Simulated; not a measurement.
# CP (doublet): correlated methods under varied settings at distance C1–P2 = 2.487 Å

Aim: run CP (doublet) at one geometry under a spread of methods and options, and see what each costs and gives.

Computed with an electronic-structure code, Gaussian basis. Level: the settings change from run to run.

26 further runs of the same task are left out: 10 for a known fault of the program, 13 that didn't finish, 3 set aside as unsound or not needed.

### 1 The system

The geometry derives from a PBE0/def2-TZVP stationary point (not a proven minimum). One bond is set to the value named and the two fragments are kept rigid.

2 atoms, charge 0, spin multiplicity 2.

Atoms are counted from 1 here; the program's logs count them from 0.

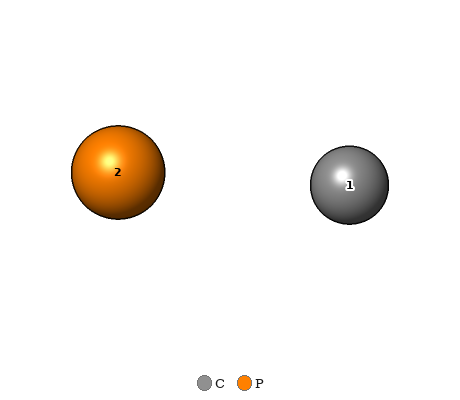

The structure; carbon grey, phosphorus orange; atoms are numbered from 1 in the order of the file.

Geometry (Å):

```xyz
2
charge 0, multiplicity 2
C     0.0000    0.0000    0.0000
P     0.0000    0.0000    2.4870
```

### 2 CCSDT on ROHF/6-31G

The input, in.yaml:

```yaml
crystal:
  periodic: [false, false, false]
  atoms:
    - {symbol: C, position_ang: [0.000000, 0.000000, 0.000000]}
    - {symbol: P, position_ang: [0.000000, 0.000000, 2.487000]}
basis:
  gaussian: {orbitals: 6-31G}
magnetization: {spin_polarized: false, initial_magnetization: 1}
hamiltonian: {pseudopotentials: {relativity: none}}
correlation: {method: ccsdt, electrons: outside_noble_gas}
accuracy: high
scf: {lower_state_search: off}
```

Command:

```bash
> dft run in.yaml --threads 1 --pin off --events-out ev --progress --plain --max-ram 2393MiB
```

Standard output, shortened:

```text
Functional definition: HF
  name "HF"
  cite "Fock, Z. Phys. 61, 126 (1930) doi:10.1007/BF01340294"
  parent pbe
[...]
449 factors; integrals over basis functions are off by at most 3.1e-9 eV
[...]
mean field -10292.40252592 eV, -378.2388163866 hartree, gradient 2.9e-8 eV, S^2 0.750000; 0 other end points of the search recorded, 0 dependent functions left out
6 core orbitals not correlated: weight in the atoms' cores, before any rotation towards them, 1.000 or more for the frozen orbitals, at most 0.000 for the correlated occupied ones
reference -10292.40252592 eV, -378.2388163866 hartree; 5, 4 occupied and 11, 12 virtual orbitals, 449 factors
second order -2.59522280 eV of doubles, -0.00763222 eV of singles
cycle   1  -3.05746261 eV  change   -4.5e-1 eV  update   2.2e-1
[...]
cycle  71  -5.74172961 eV  change  -1.3e-10 eV  update  2.3e-10
WARN: these amplitudes may be one of several solutions (largest doubles amplitude 0.70, level shift 0.00 eV)
Total energy: -10298.14425554 eV, -378.4498210580 hartree
Checks for a lower state left out: stability, starts, cluster_reference, orbital_swaps, neighbouring_geometries, increment
```

It took 2 s on 1 thread of AMD EPYC 9B14, shared host.

From the report: correlation -5.7417 eV; T1 0.278; largest double amplitude 0.70. The report flags that the cluster equations may have other roots.

### 3 CCSDT on UHF/6-31G

The input, in.yaml:

```yaml
crystal:
  periodic: [false, false, false]
  atoms:
    - {symbol: C, position_ang: [0.000000, 0.000000, 0.000000]}
    - {symbol: P, position_ang: [0.000000, 0.000000, 2.487000]}
basis:
  gaussian: {orbitals: 6-31G, fitting: {mean_field: def2-universal-jkfit}}
magnetization: {spin_polarized: true, initial_magnetization: 1}
correlation: {method: ccsdt, electrons: outside_noble_gas}
output: {forces: true}
```

Same command.

Standard output, shortened:

```text
Functional definition: HF
  name "HF"
  cite "Fock, Z. Phys. 61, 126 (1930) doi:10.1007/BF01340294"
  parent pbe
[...]
203 factors; integrals over basis functions are off by at most 3.2e-3 eV
[...]
mean field -10295.75187172 eV, -378.3619025744 hartree, gradient 1.2e-6 eV, S^2 2.443317; 26 other end points of the search recorded, 0 dependent functions left out
determinant -10295.75187172 eV, -378.3619025744 hartree, with singles and doubles -10297.87543137 eV, -378.4399419522 hartree
determinant -10295.75009877 eV, -378.3618374197 hartree, with singles and doubles -10297.92540956 eV, -378.4417786166 hartree
determinant -10295.72087288 eV, -378.3607633881 hartree, with singles and doubles -10297.55041563 eV, -378.4279978441 hartree
determinant -10294.11387696 eV, -378.3017073773 hartree, with singles and doubles -10297.47347593 eV, -378.4251703623 hartree
[...]
determinant -10292.84408374 eV, -378.2550433370 hartree, with singles and doubles -10295.74048136 eV, -378.3614839866 hartree
determinant -10292.37624774 eV, -378.2378506812 hartree, with singles and doubles -10297.49306380 eV, -378.4258902030 hartree
6 core orbitals not correlated: weight in the atoms' cores, before any rotation towards them, 1.000 or more for the frozen orbitals, at most 0.000 for the correlated occupied ones
reference -10295.75187172 eV, -378.3619025744 hartree; 5, 4 occupied and 11, 12 virtual orbitals, 203 factors
second order -1.23491240 eV of doubles, -0.00000000 eV of singles
cycle   1  -1.59516699 eV  change   -3.6e-1 eV  update   7.2e-2
[...]
cycle   6  -2.40769071 eV  change   -9.3e-9 eV  update   1.6e-8
[...]
Total energy: -10298.15956243 eV, -378.4503835760 hartree
Atom 0 at     0.000000     0.000000     0.000000 Å, force    -0.000000     0.000000     2.092113 eV/Å
Atom 1 at     0.000000     0.000000     2.487000 Å, force     0.000000    -0.000000    -2.092113 eV/Å
Dipole moment:    -0.000000     0.000142    -0.025072 e Å
```

It took 12 s on 1 thread of AMD EPYC 9B14, shared host.

From the report: ⟨S²⟩ of the determinant 2.443 (pure doublet: 0.75); correlation -2.4077 eV; T1 0.131; largest double amplitude 0.32. The determinant is far from a pure spin state, so its energy mixes those of several spin states (harmless only where they are near-degenerate, as at dissociation).

### 4 CCSD(T)/6-31G

The input, in.yaml:

```yaml
crystal:
  periodic: [false, false, false]
  atoms:
    - {symbol: C, position_ang: [0.000000, 0.000000, 0.000000]}
    - {symbol: P, position_ang: [0.000000, 0.000000, 2.487000]}
basis:
  gaussian: {orbitals: 6-31G, point_charges: [{charge: 1.00, position_ang: [4.675, 0.716, -0.630]}]}
magnetization: {spin_polarized: false, initial_magnetization: 1}
hamiltonian: {xc: {name: PBE}}
correlation: {method: ccsd_t, electrons: all}
accuracy: high
```

Launched as before.

Standard output, shortened:

```text
Functional definition: PBE
  name "PBE"
  cite "Perdew, Burke & Ernzerhof, Phys. Rev. Lett. 77, 3865 (1996) doi:10.1103/PhysRevLett.77.3865"
  parent pbe
[...]
449 factors; integrals over basis functions are off by at most 3.1e-9 eV
[...]
mean field -10310.63093052 eV, -378.9086978999 hartree, gradient 3.6e-8 eV, S^2 0.750000; 10 other end points of the search recorded, 0 dependent functions left out
[...]
unrestricted determinant -10295.81613869 eV, -378.3642643422 hartree, S^2 2.7066
reference -10290.79518976 eV, -378.1797478721 hartree; 11, 10 occupied and 11, 12 virtual orbitals, 449 factors
second order -8.02040856 eV of doubles, -0.68912978 eV of singles
cycle   1  -5.42530477 eV  change     1.0e0 eV  update   2.2e-1
[...]
cycle  53  -6.95952607 eV  change   -1.0e-9 eV  update  7.8e-10
perturbative correction -0.70997817 eV, -0.0260912164 hartree
WARN: the results are in doubt because among natural orbitals full CI differs from the method by +0.085 eV
Total energy: -10298.46469399 eV, -378.4615969542 hartree
In doubt: among natural orbitals full CI differs from the method by +0.085 eV
```

Run time: 3.6 s. Hardware: 1 thread of AMD EPYC 9B14, shared host.

From the report: correlation -7.6695 eV; T1 0.096; largest double amplitude 0.34. The orbitals are Kohn-Sham ones, so correlation energy and T1 don't compare with those on Hartree-Fock orbitals. The program marks this result as in doubt; its last lines say why.

### 5 CCSD(T) on UHF/6-31G

The input, in.yaml:

```yaml
crystal:
  periodic: [false, false, false]
  atoms:
    - {symbol: C, position_ang: [0.000000, 0.000000, 0.000000]}
    - {symbol: P, position_ang: [0.000000, 0.000000, 2.487000]}
basis:
  gaussian: {orbitals: 6-31G}
magnetization: {spin_polarized: true, initial_magnetization: 1}
correlation: {method: ccsd_t, electrons: outside_noble_gas}
accuracy: high
```

Same command.

Standard output, shortened:

```text
Functional definition: HF
  name "HF"
  cite "Fock, Z. Phys. 61, 126 (1930) doi:10.1007/BF01340294"
  parent pbe
[...]
449 factors; integrals over basis functions are off by at most 3.1e-9 eV
[...]
mean field -10295.75242284 eV, -378.3619228277 hartree, gradient 1.6e-8 eV, S^2 2.443331; 27 other end points of the search recorded, 0 dependent functions left out
determinant -10295.75242284 eV, -378.3619228277 hartree, with singles and doubles -10297.87586745 eV, -378.4399579778 hartree
determinant -10295.75065174 eV, -378.3618577409 hartree, with singles and doubles -10297.92581171 eV, -378.4417933956 hartree
determinant -10295.72144791 eV, -378.3607845202 hartree, with singles and doubles -10297.55105173 eV, -378.4280212204 hartree
determinant -10295.16972995 eV, -378.3405092592 hartree, with singles and doubles -10297.51546774 eV, -378.4267135326 hartree
[...]
determinant -10293.01406013 eV, -378.2612898543 hartree, with singles and doubles -10296.25582755 eV, -378.3804226096 hartree
determinant -10293.00642882 eV, -378.2610094087 hartree, with no singles and doubles
determinant -10292.84574702 eV, -378.2551044617 hartree, with singles and doubles -10295.74218999 eV, -378.3615467773 hartree
determinant -10292.37749216 eV, -378.2378964129 hartree, with singles and doubles -10297.49294277 eV, -378.4258857555 hartree
6 core orbitals not correlated: weight in the atoms' cores, before any rotation towards them, 1.000 or more for the frozen orbitals, at most 0.000 for the correlated occupied ones
reference -10295.75242284 eV, -378.3619228277 hartree; 5, 4 occupied and 11, 12 virtual orbitals, 449 factors
second order -1.23486225 eV of doubles, -0.00000000 eV of singles
cycle   1  -2.23909360 eV  change    1.7e-6 eV  update   4.7e-6
[...]
cycle  39  -2.23905862 eV  change   3.1e-10 eV  update  9.9e-11
perturbative correction -0.09411597 eV, -0.0034586982 hartree
Total energy: -10298.08559743 eV, -378.4476654124 hartree
```

Run time: 7.5 s. Hardware: 1 thread of AMD EPYC 9B14, shared host.

From the report: ⟨S²⟩ of the determinant 2.443 (pure doublet: 0.75); correlation -2.3332 eV; T1 0.119; largest double amplitude 0.20. The determinant is far from a pure spin state, so its energy mixes those of several spin states (harmless only where they are near-degenerate, as at dissociation).

### 6 The runs in one table

Where basis and cores are those of an earlier FCI/6-31G run (-10298.2168 eV), and the state is the same kind, the miss against it is given. † marks a result that the program doubts.

| level | correlated | functions | energy (eV) | from FCI (meV) | time |
| --- | --- | --- | --- | --- | --- |
| CCSDT on ROHF/6-31G † | outside noble gas | 22 | -10298.1443 |  | 2 s |
| CCSDT on UHF/6-31G | outside noble gas | 22 | -10298.1596 | 57.2 | 12 s |
| CCSD(T)/6-31G (beside a point charge, on PBE orbitals) † | all | 22 | -10298.4647 |  | 3.6 s |
| CCSD(T) on UHF/6-31G | outside noble gas | 22 | -10298.0856 | 131.2 | 7.5 s |

### 7 What came out

```
quantity                       value
    runs                           4
quickest  CCSDT on ROHF/6-31G †, 2 s
 slowest    CCSDT on UHF/6-31G, 12 s
```

In words: Total energies in different bases, with other cores or another treatment of relativity can't be set against each other. CCSDT on UHF/6-31G took 6 times as long as CCSDT on ROHF/6-31G †; the jobs differ in more than the method. Among the correlated runs with a miss given, it spans +57 to +131 meV.
